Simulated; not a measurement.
**Molecular dynamics, with input and output: C$_{5}$H$_{5}$F$_{3}$ (part 1 of 4)**

The run: molecular dynamics of C$_{5}$H$_{5}$F$_{3}$, SMILES FC1=CC(F)(F)CC1. Method and program: RKS revPBE-d3bjatm/def2-SVP.

The geometry comes from this level: PBE0-D4/def2-TZVP. Figures and captions count atoms from 1; the log counts them from 0 in places.

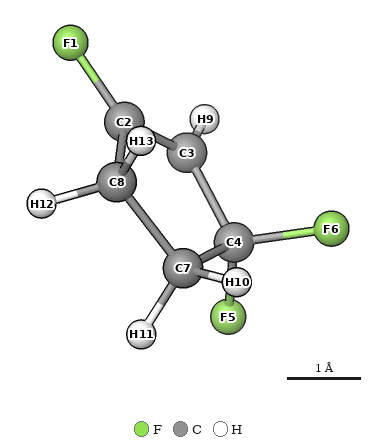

Figure 1. The structure as given in the input (ball-and-stick view, seen at an oblique angle; atoms are numbered from 1 in the order of the input).

## The input
```yaml
crystal:
  periodic: [false, false, false]
  atoms:
    - {symbol: F, position_ang: [-0.071690, -1.348850, 2.267966]}
    - {symbol: C, position_ang: [-0.096638, -0.618505, 1.163771]}
    - {symbol: C, position_ang: [-0.870956, 0.436295, 0.958996]}
    - {symbol: C, position_ang: [-0.571366, 0.988292, -0.386404]}
    - {symbol: F, position_ang: [-1.698487, 1.138353, -1.142549]}
    - {symbol: F, position_ang: [-0.042539, 2.248482, -0.296776]}
    - {symbol: C, position_ang: [0.415497, 0.018275, -1.043194]}
    - {symbol: C, position_ang: [0.821992, -0.976472, 0.051239]}
    - {symbol: H, position_ang: [-1.586534, 0.871982, 1.640128]}
    - {symbol: H, position_ang: [1.260033, 0.571515, -1.451619]}
    - {symbol: H, position_ang: [-0.093665, -0.483985, -1.865182]}
    - {symbol: H, position_ang: [0.691623, -2.019699, -0.247634]}
    - {symbol: H, position_ang: [1.863231, -0.860483, 0.366056]}
basis:
  gaussian: {orbitals: def2-SVP}
hamiltonian: {xc: {name: revPBE}, dispersion: d3bjatm}
md: {timestep: 2 fs, n_steps: 50, ensemble: nve, temperature: 300, initial_velocities: maxwell_boltzmann, seed: 833}
```

Run as:
```bash
dft run in.yaml --threads 4 --pin off --events-out ev --progress --plain --max-ram 11315MiB
```

## The program's output
```
Functional definition: revPBE
  name "revPBE"
  cite "Zhang & Yang, Phys. Rev. Lett. 80, 890 (1998) doi:10.1103/PhysRevLett.80.890"
  cite "Perdew, Burke & Ernzerhof, Phys. Rev. Lett. 77, 3865 (1996) doi:10.1103/PhysRevLett.77.3865"
  parameter kappa = 1.245
  parameter beta = 0.06672455060314922
  exchange = pbe_x(kappa = kappa, mu = beta*pi^2/3)
  correlation = pbe_c(beta = beta)
1524 factors; their error is unknown
mean field evaluation 1: about -13393.1092 eV, gradient 6.3e1 eV
mean field evaluation 2: about -13383.0249 eV, gradient 8.8e1 eV
mean field evaluation 4: about -13402.2862 eV, gradient 7.2e0 eV
mean field evaluation 8: about -13402.4006 eV, gradient 2.5e-1 eV
mean field evaluation 16: about -13402.2938 eV, gradient 3.2e-3 eV
mean field -13402.29376071 eV, -492.5252113053 hartree, gradient 4.2e-5 eV, S^2 0.000000; 0 other end points of the search recorded, 0 dependent functions left out
the calculation of the forces begins
reference -13402.29379544 eV, -492.5252125815 hartree; 31, 31 occupied and 106, 106 virtual orbitals, 1524 factors
md step     0: t =     0.00 fs  T =   300.0 K  F+E_penalty+E_count = -13403.05137641 eV  E_kin = 0.426558 eV  conserved = -13402.62481842 eV  (30 SCF iters)
these checks for a lower state are left out or cut short: starts, cluster_reference, orbital_swaps, neighbouring_geometries, increment
1524 factors; their error is unknown
mean field -13402.20017862 eV, -492.5217722269 hartree, gradient 1.6e-5 eV, S^2 0.000000; 0 other end points of the search recorded, 0 dependent functions left out
the calculation of the forces begins
reference -13402.20021335 eV, -492.5217735030 hartree; 31, 31 occupied and 106, 106 virtual orbitals, 1524 factors
md step     1: t =     2.00 fs  T =   249.3 K  F+E_penalty+E_count = -13402.95555163 eV  E_kin = 0.354445 eV  conserved = -13402.60110708 eV  (31 SCF iters, 3 dispersion substeps)
[... from here on the SCF iterations and repeated set-up lines of each step are left out, up to the last step ...]
md step     2: t =     4.00 fs  T =   203.3 K  F+E_penalty+E_count = -13402.89441486 eV  E_kin = 0.289101 eV  conserved = -13402.60531430 eV  (32 SCF iters, 3 dispersion substeps)
md step     3: t =     6.00 fs  T =   177.9 K  F+E_penalty+E_count = -13402.86339118 eV  E_kin = 0.252933 eV  conserved = -13402.61045859 eV  (32 SCF iters, 3 dispersion substeps)
md step     4: t =     8.00 fs  T =   146.0 K  F+E_penalty+E_count = -13402.80208346 eV  E_kin = 0.207565 eV  conserved = -13402.59451796 eV  (32 SCF iters, 3 dispersion substeps)
md step     5: t =    10.00 fs  T =   187.2 K  F+E_penalty+E_count = -13402.88238894 eV  E_kin = 0.266148 eV  conserved = -13402.61624060 eV  (32 SCF iters, 3 dispersion substeps)
md step     6: t =    12.00 fs  T =   199.7 K  F+E_penalty+E_count = -13402.88978961 eV  E_kin = 0.283886 eV  conserved = -13402.60590374 eV  (32 SCF iters, 3 dispersion substeps)
md step     7: t =    14.00 fs  T =   193.8 K  F+E_penalty+E_count = -13402.88179561 eV  E_kin = 0.275505 eV  conserved = -13402.60629060 eV  (32 SCF iters, 3 dispersion substeps)
md step     8: t =    16.00 fs  T =   192.5 K  F+E_penalty+E_count = -13402.88677704 eV  E_kin = 0.273642 eV  conserved = -13402.61313543 eV  (32 SCF iters, 3 dispersion substeps)
md step     9: t =    18.00 fs  T =   141.7 K  F+E_penalty+E_count = -13402.80391317 eV  E_kin = 0.201457 eV  conserved = -13402.60245620 eV  (32 SCF iters, 3 dispersion substeps)
md step    10: t =    20.00 fs  T =   123.3 K  F+E_penalty+E_count = -13402.78166984 eV  E_kin = 0.175268 eV  conserved = -13402.60640134 eV  (32 SCF iters, 3 dispersion substeps)
md step    11: t =    22.00 fs  T =   122.3 K  F+E_penalty+E_count = -13402.78273136 eV  E_kin = 0.173952 eV  conserved = -13402.60877896 eV  (32 SCF iters, 3 dispersion substeps)
md step    12: t =    24.00 fs  T =   115.6 K  F+E_penalty+E_count = -13402.76435067 eV  E_kin = 0.164311 eV  conserved = -13402.60003984 eV  (31 SCF iters, 3 dispersion substeps)
md step    13: t =    26.00 fs  T =   160.3 K  F+E_penalty+E_count = -13402.83860673 eV  E_kin = 0.227890 eV  conserved = -13402.61071705 eV  (32 SCF iters, 3 dispersion substeps)
md step    14: t =    28.00 fs  T =   171.9 K  F+E_penalty+E_count = -13402.85392783 eV  E_kin = 0.244402 eV  conserved = -13402.60952534 eV  (31 SCF iters, 3 dispersion substeps)
md step    15: t =    30.00 fs  T =   183.4 K  F+E_penalty+E_count = -13402.86039434 eV  E_kin = 0.260794 eV  conserved = -13402.59960011 eV  (32 SCF iters, 3 dispersion substeps)
md step    16: t =    32.00 fs  T =   225.3 K  F+E_penalty+E_count = -13402.93772790 eV  E_kin = 0.320302 eV  conserved = -13402.61742579 eV  (32 SCF iters, 3 dispersion substeps)
md step    17: t =    34.00 fs  T =   213.3 K  F+E_penalty+E_count = -13402.90231041 eV  E_kin = 0.303217 eV  conserved = -13402.59909366 eV  (32 SCF iters, 3 dispersion substeps)
md step    18: t =    36.00 fs  T =   237.0 K  F+E_penalty+E_count = -13402.94735231 eV  E_kin = 0.336918 eV  conserved = -13402.61043456 eV  (52 SCF iters, 3 dispersion substeps)
md step    19: t =    38.00 fs  T =   223.9 K  F+E_penalty+E_count = -13402.93420485 eV  E_kin = 0.318301 eV  conserved = -13402.61590357 eV  (32 SCF iters, 3 dispersion substeps)
md step    20: t =    40.00 fs  T =   174.5 K  F+E_penalty+E_count = -13402.84003559 eV  E_kin = 0.248102 eV  conserved = -13402.59193383 eV  (32 SCF iters, 3 dispersion substeps)
md step    21: t =    42.00 fs  T =   188.7 K  F+E_penalty+E_count = -13402.88937333 eV  E_kin = 0.268279 eV  conserved = -13402.62109477 eV  (32 SCF iters, 3 dispersion substeps)
md step    22: t =    44.00 fs  T =   148.5 K  F+E_penalty+E_count = -13402.80623676 eV  E_kin = 0.211104 eV  conserved = -13402.59513321 eV  (32 SCF iters, 3 dispersion substeps)
md step    23: t =    46.00 fs  T =   168.1 K  F+E_penalty+E_count = -13402.84501296 eV  E_kin = 0.238949 eV  conserved = -13402.60606402 eV  (32 SCF iters, 3 dispersion substeps)
md step    24: t =    48.00 fs  T =   191.3 K  F+E_penalty+E_count = -13402.89152276 eV  E_kin = 0.271962 eV  conserved = -13402.61956124 eV  (32 SCF iters, 3 dispersion substeps)
md step    25: t =    50.00 fs  T =   148.0 K  F+E_penalty+E_count = -13402.80057555 eV  E_kin = 0.210391 eV  conserved = -13402.59018499 eV  (32 SCF iters, 3 dispersion substeps)
md step    26: t =    52.00 fs  T =   167.7 K  F+E_penalty+E_count = -13402.86101883 eV  E_kin = 0.238461 eV  conserved = -13402.62255822 eV  (32 SCF iters, 3 dispersion substeps)
md step    27: t =    54.00 fs  T =   122.8 K  F+E_penalty+E_count = -13402.77219703 eV  E_kin = 0.174613 eV  conserved = -13402.59758408 eV  (32 SCF iters, 3 dispersion substeps)
md step    28: t =    56.00 fs  T =   116.7 K  F+E_penalty+E_count = -13402.76755880 eV  E_kin = 0.165875 eV  conserved = -13402.60168399 eV  (33 SCF iters, 3 dispersion substeps)
md step    29: t =    58.00 fs  T =   152.7 K  F+E_penalty+E_count = -13402.83475202 eV  E_kin = 0.217153 eV  conserved = -13402.61759898 eV  (32 SCF iters, 3 dispersion substeps)
md step    30: t =    60.00 fs  T =   137.0 K  F+E_penalty+E_count = -13402.78527924 eV  E_kin = 0.194785 eV  conserved = -13402.59049401 eV  (32 SCF iters, 3 dispersion substeps)
md step    31: t =    62.00 fs  T =   198.0 K  F+E_penalty+E_count = -13402.90121561 eV  E_kin = 0.281478 eV  conserved = -13402.61973756 eV  (32 SCF iters, 3 dispersion substeps)
md step    32: t =    64.00 fs  T =   203.1 K  F+E_penalty+E_count = -13402.89373217 eV  E_kin = 0.288730 eV  conserved = -13402.60500219 eV  (32 SCF iters, 3 dispersion substeps)
md step    33: t =    66.00 fs  T =   203.7 K  F+E_penalty+E_count = -13402.89036165 eV  E_kin = 0.289700 eV  conserved = -13402.60066207 eV  (32 SCF iters, 3 dispersion substeps)
md step    34: t =    68.00 fs  T =   244.4 K  F+E_penalty+E_count = -13402.96812666 eV  E_kin = 0.347530 eV  conserved = -13402.62059698 eV  (32 SCF iters, 3 dispersion substeps)
md step    35: t =    70.00 fs  T =   203.3 K  F+E_penalty+E_count = -13402.88413158 eV  E_kin = 0.289006 eV  conserved = -13402.59512602 eV  (32 SCF iters, 3 dispersion substeps)
md step    36: t =    72.00 fs  T =   222.9 K  F+E_penalty+E_count = -13402.93119712 eV  E_kin = 0.316909 eV  conserved = -13402.61428810 eV  (32 SCF iters, 3 dispersion substeps)
md step    37: t =    74.00 fs  T =   208.0 K  F+E_penalty+E_count = -13402.90876496 eV  E_kin = 0.295797 eV  conserved = -13402.61296832 eV  (32 SCF iters, 3 dispersion substeps)
md step    38: t =    76.00 fs  T =   157.0 K  F+E_penalty+E_count = -13402.81863125 eV  E_kin = 0.223163 eV  conserved = -13402.59546838 eV  (32 SCF iters, 3 dispersion substeps)
md step    39: t =    78.00 fs  T =   176.2 K  F+E_penalty+E_count = -13402.86909396 eV  E_kin = 0.250581 eV  conserved = -13402.61851343 eV  (32 SCF iters, 3 dispersion substeps)
md step    40: t =    80.00 fs  T =   130.7 K  F+E_penalty+E_count = -13402.78531235 eV  E_kin = 0.185788 eV  conserved = -13402.59952440 eV  (32 SCF iters, 3 dispersion substeps)
md step    41: t =    82.00 fs  T =   139.6 K  F+E_penalty+E_count = -13402.80274140 eV  E_kin = 0.198490 eV  conserved = -13402.60425163 eV  (32 SCF iters, 3 dispersion substeps)
md step    42: t =    84.00 fs  T =   168.2 K  F+E_penalty+E_count = -13402.85714124 eV  E_kin = 0.239125 eV  conserved = -13402.61801648 eV  (32 SCF iters, 3 dispersion substeps)
md step    43: t =    86.00 fs  T =   135.7 K  F+E_penalty+E_count = -13402.78758935 eV  E_kin = 0.192964 eV  conserved = -13402.59462511 eV  (32 SCF iters, 3 dispersion substeps)
md step    44: t =    88.00 fs  T =   162.3 K  F+E_penalty+E_count = -13402.84555728 eV  E_kin = 0.230735 eV  conserved = -13402.61482181 eV  (32 SCF iters, 3 dispersion substeps)
md step    45: t =    90.00 fs  T =   142.2 K  F+E_penalty+E_count = -13402.80840976 eV  E_kin = 0.202234 eV  conserved = -13402.60617584 eV  (32 SCF iters, 3 dispersion substeps)
md step    46: t =    92.00 fs  T =   143.2 K  F+E_penalty+E_count = -13402.79917936 eV  E_kin = 0.203561 eV  conserved = -13402.59561807 eV  (32 SCF iters, 3 dispersion substeps)
md step    47: t =    94.00 fs  T =   200.3 K  F+E_penalty+E_count = -13402.90502115 eV  E_kin = 0.284813 eV  conserved = -13402.62020774 eV  (32 SCF iters, 3 dispersion substeps)
md step    48: t =    96.00 fs  T =   193.5 K  F+E_penalty+E_count = -13402.86997421 eV  E_kin = 0.275127 eV  conserved = -13402.59484695 eV  (32 SCF iters, 3 dispersion substeps)
md step    49: t =    98.00 fs  T =   235.9 K  F+E_penalty+E_count = -13402.94792480 eV  E_kin = 0.335461 eV  conserved = -13402.61246410 eV  (31 SCF iters, 3 dispersion substeps)
these checks for a lower state are left out or cut short: starts, cluster_reference, orbital_swaps, neighbouring_geometries, increment
1524 factors; their error is unknown
mean field -13402.21184372 eV, -492.5222009114 hartree, gradient 1.7e-5 eV, S^2 0.000000; 0 other end points of the search recorded, 0 dependent functions left out
the calculation of the forces begins
reference -13402.21187860 eV, -492.5222021930 hartree; 31, 31 occupied and 106, 106 virtual orbitals, 1524 factors
1524 factors; their error is unknown
mean field evaluation 416: about -13402.2118 eV, gradient 7.1e-2 eV
mean field -13402.21184372 eV, -492.5222009114 hartree, gradient 1.7e-5 eV, S^2 0.000000; 1 other end points of the search recorded, 0 dependent functions left out
the calculation of the forces begins
reference -13402.21187860 eV, -492.5222021930 hartree; 31, 31 occupied and 106, 106 virtual orbitals, 1524 factors
md step    50: t =   100.00 fs  T =   242.9 K  F+E_penalty+E_count = -13402.95909242 eV  E_kin = 0.345306 eV  conserved = -13402.61378691 eV  (52 SCF iters, 3 dispersion substeps)
```

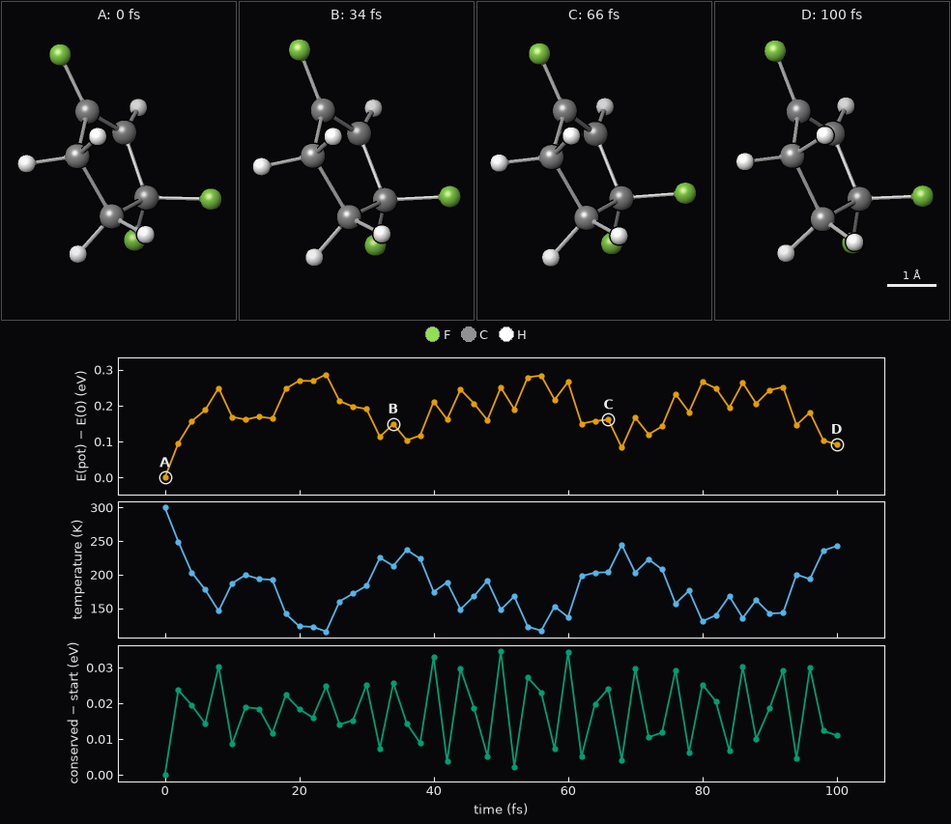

Figure 2. Frames of the molecular dynamics (ball-and-stick, seen at a tilt) above the curves, on which the letters mark them. The trajectory kept here has 51 frames over 100 fs. The temperature starts at 300 K, ranges from 116 to 300 K and averages 175 K over the second half. The potential energy ends 0.092 eV above its first value. The conserved quantity stays within 0.035 eV. After an unweighted best fit of the last frame on the first, the root-mean-square displacement is 0.14 Å, and H12 has moved furthest (0.23 Å).

```
Total energy: -13402.95912729 eV, -492.5496630760 hartree
Atom 0 at    -0.029993    -1.326568     2.348554 Å, force    -0.083299     0.248503    -0.886841 eV/Å
Atom 1 at    -0.122389    -0.656826     1.162413 Å, force     0.784681    -1.037736     0.344675 eV/Å
Atom 2 at    -0.952712     0.361176     0.931470 Å, force     0.432916     0.284637    -0.994413 eV/Å
Atom 3 at    -0.603840     0.994088    -0.413292 Å, force     0.084741    -1.378475    -0.021911 eV/Å
Atom 4 at    -1.709916     1.244144    -1.186564 Å, force    -0.299956    -0.174881    -0.232674 eV/Å
Atom 5 at    -0.014861     2.198263    -0.251499 Å, force     0.598854     1.067863     0.347445 eV/Å
Atom 6 at     0.399677    -0.021931    -1.111759 Å, force    -1.147750    -0.164492     1.091211 eV/Å
Atom 7 at     0.872340    -0.954719     0.052457 Å, force     1.159267     1.350552     0.312267 eV/Å
Atom 8 at    -1.626856     0.759521     1.660749 Å, force    -0.736677     0.527908     0.499058 eV/Å
Atom 9 at     1.204463     0.505879    -1.626308 Å, force     0.327245     0.261931    -0.135756 eV/Å
Atom 10 at    -0.196584    -0.578091    -1.850540 Å, force    -0.052079    -0.184113    -0.154998 eV/Å
Atom 11 at     1.027166    -2.004118    -0.242556 Å, force    -0.237427    -0.264433     0.128664 eV/Å
Atom 12 at     1.890905    -0.568706     0.424781 Å, force    -0.830515    -0.537264    -0.296729 eV/Å
Dipole moment:     0.255411    -0.281274    -0.072468 e Å
```

## Trajectory as extended XYZ (Å, eV, eV/Å), 51 frames, from step=0 to step=50
```
13
Properties=species:S:1:pos:R:3:forces:R:3 step=0 time_fs=0.0 energy=-13403.05138 temperature=300.0
F    -0.0717   -1.3489    2.2680    0.0419  -0.4780   0.6789
C    -0.0966   -0.6185    1.1638    0.4298  -0.6605   0.2145
C    -0.8710    0.4363    0.9590   -0.5148   0.6388  -0.1595
C    -0.5714    0.9883   -0.3864   -0.0086   0.0479  -0.0230
F    -1.6985    1.1384   -1.1425   -0.7306   0.0059  -0.4742
F    -0.0425    2.2485   -0.2968    0.4052   0.7518   0.1150
C     0.4155    0.0183   -1.0432    0.1094  -0.1799   0.0833
C     0.8220   -0.9765    0.0512   -0.0055   0.1056  -0.2010
H    -1.5865    0.8720    1.6401   -0.3912   0.2455   0.3694
H     1.2600    0.5715   -1.4516    0.4157   0.2934  -0.2265
H    -0.0937   -0.4840   -1.8652   -0.2609  -0.2420  -0.4221
H     0.6916   -2.0197   -0.2476   -0.0313  -0.5541  -0.1256
H     1.8632   -0.8605    0.3661    0.5409   0.0256   0.1709
```

Run time: the run behind this (13 atoms in its input) took 84 s on 4 threads of Arm Neoverse V1. The host was shared, so the time is rough. The program was a development build.
